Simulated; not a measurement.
# Magnetic order in a calculation of MnS₂

MnS₂ in the trigonal space group R3̄m. Collinear spins, PBEsol+U. Arrows show the moments; their direction in space is only a way to draw them. Other atoms are drawn small. Thin lines mark a cell that repeats in the calculation.

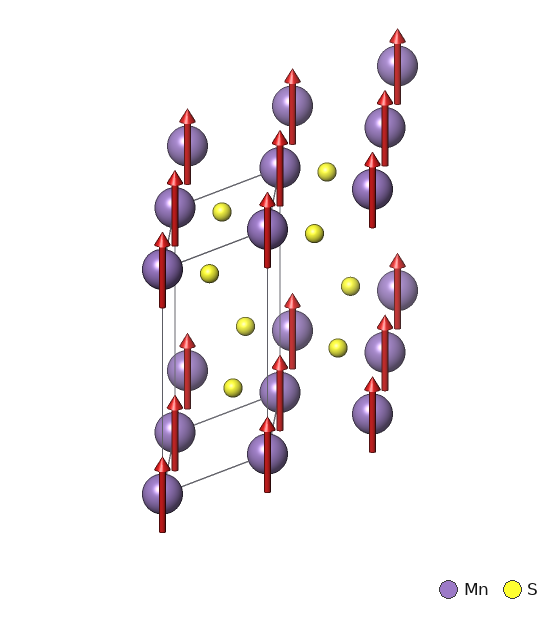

The Mn atoms carry 3.37 μB each, as the program attributes them to the atoms. Weaker moments, up to 0.24 μB on S, have no arrow. The cell that ran holds one such atom, so the moments of all Mn atoms are parallel by construction. One run doesn't tell whether another order has a lower energy.

The run (SCF, PBEsol+U, spin-polarised, MnS2, 3 atoms, k-mesh 10×10×10, cutoff 420 eV) took 1.8 min on 4 threads of Arm Neoverse V1, shared host.
